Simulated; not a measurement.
# CH4AlNO: single points with varied inputs, part 2 of 2

Gaussian basis; the settings change from run to run. The steps go on from the part before.

## 7. LC-wPBE/def2-TZVPP

Set apart from the defaults: atoms shaken by 0.15 Å, high accuracy.

in.yaml reads:

```yaml
crystal:
  periodic: [false, false, false]
  atoms:
    - {symbol: N, position_ang: [-0.511267, 1.075549, -0.795030]}
    - {symbol: Al, position_ang: [0.657630, 0.503730, 0.070863]}
    - {symbol: C, position_ang: [-0.054702, -1.714113, 0.772466]}
    - {symbol: O, position_ang: [-0.969023, -1.811081, 0.499730]}
    - {symbol: H, position_ang: [-0.530548, 1.745855, -1.154720]}
    - {symbol: H, position_ang: [-1.467190, 0.582119, -0.956568]}
    - {symbol: H, position_ang: [2.159692, 0.763167, 0.131227]}
    - {symbol: H, position_ang: [0.832931, -2.173636, 1.470662]}
basis:
  gaussian: {orbitals: def2-TZVPP}
hamiltonian: {xc: {name: LC-wPBE}}
accuracy: high
output: {forces: true}
```

Command:

```sh
$ dft run in.yaml --threads 2 --pin off --events-out ev --progress --plain --max-ram 4352MiB
```

The program printed, cut to the lines that bear on the results:

```text
Functional definition: LC-wPBE
  name "LC-wPBE"
  cite "Vydrov & Scuseria, J. Chem. Phys. 125, 234109 (2006) doi:10.1063/1.2409292"
  cite "Heyd & Scuseria, J. Chem. Phys. 120, 7274 (2004) doi:10.1063/1.1668634"
  cite "Ernzerhof & Perdew, J. Chem. Phys. 109, 3313 (1998) doi:10.1063/1.476928"
  cite "Perdew, Burke & Ernzerhof, Phys. Rev. Lett. 77, 3865 (1996) doi:10.1103/PhysRevLett.77.3865"
  parent pbe
[...]
3262 factors; integrals over basis functions are off by at most 1.3e-8 eV
663 factors; integrals over basis functions are off by at most 1.9e-9 eV
[...]
mean field -11224.05618398 eV, -412.4764568227 hartree, gradient 5.1e-8 eV, S^2 0.000000; 0 other end points of the search recorded, 0 dependent functions left out
[...]
reference -11224.05618398 eV, -412.4764568227 hartree; 19, 19 occupied and 172, 172 virtual orbitals, 3262 factors
Total energy: -11224.05618398 eV, -412.4764568227 hartree
Atom 0 at    -0.511267     1.075549    -0.795030 Å, force    -7.707504   -20.846235     7.532379 eV/Å
Atom 1 at     0.657630     0.503730     0.070863 Å, force     5.233179    -5.799316     4.825239 eV/Å
Atom 2 at    -0.054702    -1.714113     0.772466 Å, force    45.352626     9.928190    12.497656 eV/Å
Atom 3 at    -0.969023    -1.811081     0.499730 Å, force   -43.679595    -7.643187   -12.007906 eV/Å
Atom 4 at    -0.530548     1.745855    -1.154720 Å, force    -0.885425    23.487724   -12.835780 eV/Å
Atom 5 at    -1.467190     0.582119    -0.956568 Å, force     2.655975     1.157662     0.648784 eV/Å
Atom 6 at     2.159692     0.763167     0.131227 Å, force     0.923804     0.922384    -0.044960 eV/Å
Atom 7 at     0.832931    -2.173636     1.470662 Å, force    -1.893059    -1.207222    -0.615412 eV/Å
Dipole moment:    -0.230551     0.253035    -0.090130 e Å
```

Wall time 17 s (2 threads of Arm Neoverse V1, shared host); peak memory 0.94 GiB.

Largest force 48.079 eV/Å, dipole 1.70 D.

## 8. SVWN5/x2c-TZVPPall

Options: coordinates scaled by 1.12.

in.yaml reads:

```yaml
crystal:
  periodic: [false, false, false]
  atoms:
    - {symbol: N, position_ang: [-0.673748, 1.253891, -0.962498]}
    - {symbol: Al, position_ang: [0.783438, 0.421215, 0.066476]}
    - {symbol: C, position_ang: [0.165260, -1.591622, 0.908480]}
    - {symbol: O, position_ang: [-1.096231, -2.012976, 0.633880]}
    - {symbol: H, position_ang: [-0.649992, 2.248990, -1.490899]}
    - {symbol: H, position_ang: [-1.677824, 0.752785, -1.090656]}
    - {symbol: H, position_ang: [2.360971, 1.206275, 0.269026]}
    - {symbol: H, position_ang: [0.891278, -2.342511, 1.603584]}
basis:
  gaussian: {orbitals: x2c-TZVPPall}
hamiltonian: {xc: {name: SVWN5}}
output: {forces: true}
```

Same command.

The program printed, cut to the lines that bear on the results:

```text
Functional definition: SVWN5
  name "SVWN5"
  cite "Dirac, Proc. Camb. Phil. Soc. 26, 376 (1930) doi:10.1017/S0305004100016108"
  cite "Slater, Phys. Rev. 81, 385 (1951) doi:10.1103/PhysRev.81.385"
  cite "Vosko, Wilk & Nusair, Can. J. Phys. 58, 1200 (1980) doi:10.1139/p80-159"
[...]
989 factors; their error is unknown
[...]
mean field -11185.05028290 eV, -411.0430163972 hartree, gradient 3.9e-5 eV, S^2 0.000000; 0 other end points of the search recorded, 0 dependent functions left out
[...]
reference -11185.05032481 eV, -411.0430179373 hartree; 19, 19 occupied and 172, 172 virtual orbitals, 989 factors
Total energy: -11185.05032481 eV, -411.0430179373 hartree
Relativity: scalar
Atom 0 at    -0.673748     1.253891    -0.962498 Å, force    -0.436247     0.032993    -0.191369 eV/Å
Atom 1 at     0.783438     0.421215     0.066476 Å, force    -1.557155     0.421482    -0.846695 eV/Å
Atom 2 at     0.165260    -1.591622     0.908480 Å, force    -5.192897    -2.107161    -0.928737 eV/Å
Atom 3 at    -1.096231    -2.012976     0.633880 Å, force     7.286241     2.381500     1.614320 eV/Å
Atom 4 at    -0.649992     2.248990    -1.490899 Å, force    -0.055844    -3.030561     1.615823 eV/Å
Atom 5 at    -1.677824     0.752785    -1.090656 Å, force     3.043542     1.497395     0.400023 eV/Å
Atom 6 at     2.360971     1.206275     0.269026 Å, force    -1.501848    -0.720978    -0.207080 eV/Å
Atom 7 at     0.891278    -2.342511     1.603584 Å, force    -1.585793     1.525329    -1.456285 eV/Å
Dipole moment:     0.313164     0.343999    -0.061090 e Å
```

Wall time 1.8 s (2 threads of Arm Neoverse V1, shared host).

Largest force 7.834 eV/Å, dipole 2.25 D.

## 9. B2GP-PLYP/6-31G*

Set apart from the defaults: multiplicity 3, atoms shaken by 0.03 Å, density fitting with def2-universal-jkfit, finite nuclei.

in.yaml reads:

```yaml
crystal:
  periodic: [false, false, false]
  atoms:
    - {symbol: N, position_ang: [-0.598900, 1.133598, -0.836961]}
    - {symbol: Al, position_ang: [0.701877, 0.352363, 0.057749]}
    - {symbol: C, position_ang: [0.173704, -1.475499, 0.795599]}
    - {symbol: O, position_ang: [-0.996149, -1.806234, 0.489100]}
    - {symbol: H, position_ang: [-0.586876, 2.082498, -1.370517]}
    - {symbol: H, position_ang: [-1.494369, 0.643733, -0.964889]}
    - {symbol: H, position_ang: [2.133576, 1.115656, 0.231043]}
    - {symbol: H, position_ang: [0.808946, -2.113899, 1.452687]}
basis:
  gaussian: {orbitals: "6-31G*", fitting: {mean_field: def2-universal-jkfit}, nuclear_model: gaussian}
magnetization: {spin_polarized: true, initial_magnetization: 2}
hamiltonian: {xc: {name: B2GP-PLYP}}
output: {forces: true}
```

The command is unchanged.

The program printed, cut to the lines that bear on the results:

```text
Functional definition: B2GP-PLYP
  name "B2GP-PLYP"
  cite "Karton, Tarnopolsky, Lamère, Schatz & Martin, J. Phys. Chem. A 112, 12868 (2008) doi:10.1021/jp801805p"
  cite "Becke, Phys. Rev. A 38, 3098 (1988) doi:10.1103/PhysRevA.38.3098"
  cite "Lee, Yang & Parr, Phys. Rev. B 37, 785 (1988) doi:10.1103/PhysRevB.37.785"
[...]
429 factors; integrals over basis functions are off by at most 9.4e-2 eV
[...]
mean field -11217.23961480 eV, -412.2259525257 hartree, gradient 5.3e-6 eV, S^2 2.013949; 0 other end points of the search recorded, 0 dependent functions left out
8 core orbitals not correlated: weight in the atoms' cores, before any rotation towards them, 1.000 or more for the frozen orbitals, at most 0.000 for the correlated occupied ones
reference -11217.23972436 eV, -412.2259565521 hartree; 12, 10 occupied and 52, 54 virtual orbitals, 429 factors
second order -15.53642139 eV of doubles, -0.00000000 eV of singles
[...]
Total energy: -11222.83283606 eV, -412.4314996159 hartree
Atom 0 at    -0.598900     1.133598    -0.836961 Å, force    -0.852210     1.981534    -1.553230 eV/Å
Atom 1 at     0.701877     0.352363     0.057749 Å, force     0.478515    -0.385881     0.439342 eV/Å
Atom 2 at     0.173704    -1.475499     0.795599 Å, force     1.252468     0.776734     0.145254 eV/Å
Atom 3 at    -0.996149    -1.806234     0.489100 Å, force    -0.567787    -0.208679    -0.124483 eV/Å
Atom 4 at    -0.586876     2.082498    -1.370517 Å, force    -0.027243    -2.587018     1.458007 eV/Å
Atom 5 at    -1.494369     0.643733    -0.964889 Å, force     0.571265     0.555984    -0.025495 eV/Å
Atom 6 at     2.133576     1.115656     0.231043 Å, force    -0.549716    -0.560266     0.060079 eV/Å
Atom 7 at     0.808946    -2.113899     1.452687 Å, force    -0.305291     0.427592    -0.399475 eV/Å
Dipole moment:     0.125534     0.154871    -0.042957 e Å
```

It took 5.5 s on 2 threads of Arm Neoverse V1, shared host.

Largest force 2.970 eV/Å, dipole 0.98 D, ⟨S²⟩ 2.014.

## 10. r2SCANh/def2-SVPD

Options: multiplicity 3, a grid of angular degree 47, D4 dispersion.

in.yaml reads:

```yaml
crystal:
  periodic: [false, false, false]
  atoms:
    - {symbol: N, position_ang: [-0.601561, 1.119545, -0.859374]}
    - {symbol: Al, position_ang: [0.699498, 0.376085, 0.059353]}
    - {symbol: C, position_ang: [0.147554, -1.421091, 0.811143]}
    - {symbol: O, position_ang: [-0.978778, -1.797300, 0.565964]}
    - {symbol: H, position_ang: [-0.580350, 2.008027, -1.331160]}
    - {symbol: H, position_ang: [-1.498057, 0.672130, -0.973800]}
    - {symbol: H, position_ang: [2.108010, 1.077032, 0.240201]}
    - {symbol: H, position_ang: [0.795784, -2.091528, 1.431772]}
basis:
  gaussian: {orbitals: def2-SVPD, final_grid: {core_spheres: 20, valence_spheres: 16, degree: 47}}
magnetization: {spin_polarized: true, initial_magnetization: 2}
hamiltonian: {xc: {name: r2SCANh}, dispersion: d4}
```

Same command.

The program printed, cut to the lines that bear on the results:

```text
Functional definition: r2SCANh
  name "r2SCANh"
  cite "Bursch, Neugebauer, Ehlert & Grimme, J. Chem. Phys. 156, 134105 (2022) doi:10.1063/5.0086040"
  cite "Furness, Kaplan, Ning, Perdew & Sun, J. Phys. Chem. Lett. 11, 8208 (2020) doi:10.1021/acs.jpclett.0c02405"
  cite "Furness, Kaplan, Ning, Perdew & Sun, J. Phys. Chem. Lett. 11, 9248 (2020) doi:10.1021/acs.jpclett.0c03077"
  parent r2scan
[...]
1014 factors; their error is unknown
[...]
mean field -11225.64156872 eV, -412.5347186375 hartree, gradient 5.5e-5 eV, S^2 2.009403; 0 other end points of the search recorded, 0 dependent functions left out
reference -11225.64158958 eV, -412.5347194038 hartree; 20, 18 occupied and 99, 101 virtual orbitals, 1014 factors
Total energy: -11225.67413850 eV, -412.5359155548 hartree
```

Run time: 8.5 s. Hardware: 2 threads of Arm Neoverse V1, shared host; peak memory 0.35 GiB.

⟨S²⟩ 2.009.

## 11. All runs side by side

```csv
level,charge,multiplicity,geometry,functions,energy (eV),time
CAM-B3LYP/6-31G,0,1,relaxed,48,-11231.743,1.1 s
wB97M-V/6-31G*,0,1,shaken,72,-11232.702,6 s
PBE0/def2-mTZVPP,0,1,relaxed,109,-11229.493,1.4 s
wPBEh/def2-SVP,-1,2,relaxed,80,-11222.576,3.3 s
revPBE0/def2-TZVPP,0,1,relaxed,191,-11234.924,2.7 s
LC-wPBE/def2-TZVPP,0,1,shaken,191,-11224.056,17 s
SVWN5/x2c-TZVPPall,0,1,scaled,191,-11185.050,1.8 s
B2GP-PLYP/6-31G*,0,3,shaken,72,-11222.833,5.5 s
r2SCANh/def2-SVPD,0,3,relaxed,119,-11225.674,8.5 s
```

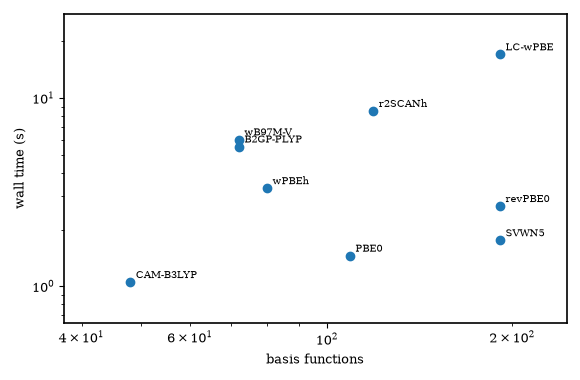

Wall time against the number of basis functions (shared host).

## 12. What came out

This closing draws on all 2 parts.

| quantity | value |
| --- | --- |
| runs | 9 |
| quickest | CAM-B3LYP/6-31G, 1.1 s |
| slowest | LC-wPBE/def2-TZVPP, 17 s |
| spread of total energies, same state and geometry | 5.4 eV |

Run time spans a factor of 16, from CAM-B3LYP/6-31G to LC-wPBE/def2-TZVPP. The jobs differ in tasks and options as well as level. Total energies at one charge and spin differ by 5 eV between levels, so only differences within one level mean anything. At the PBE0-D4/def2-TZVP geometry and in the same state, runs without warnings or point charges leave forces up to 2.61 eV/Å (CAM-B3LYP/6-31G), against 48.1 eV/Å where the atoms were moved.
